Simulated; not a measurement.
# The crystal structure of NbH₂

NbH₂, cubic, space group Fm3̄m (No. 225); a = 4.518 Å. This is the relaxed structure, by PBEsol.

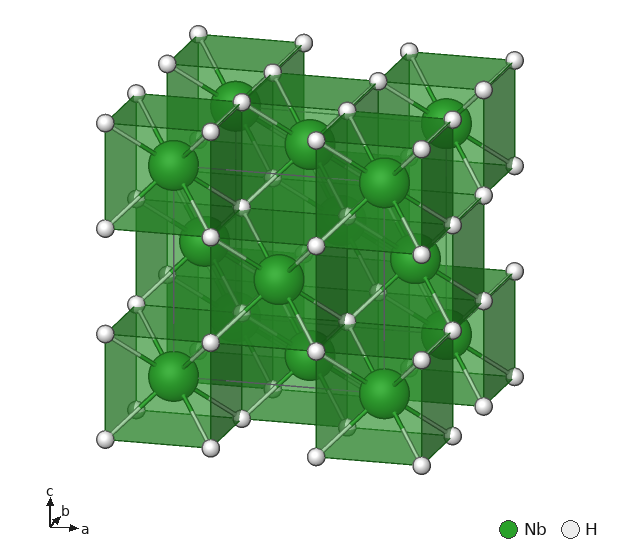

The Nb atoms sit inside the shaded polyhedra. The frame is the conventional cell. Atoms beyond the cell are drawn where they complete the neighbours of those inside.

Around each Nb lie eight H, at the corners of a regular cube, 1.96 Å away. The NbH₈ cubes share edges with one another. Each H is bound to four Nb. The bonds link all atoms into one three-dimensional net.

With 4 formula units in a cell of 92.2 Å³ the density is 6.84 g/cm³.

Cost of the run (cell relaxation, PBEsol, NbH2, 3 atoms, k-mesh 16×16×16, cutoff 420 eV): 2.3 s of wall time on 4 threads of Arm Neoverse V2, shared host.
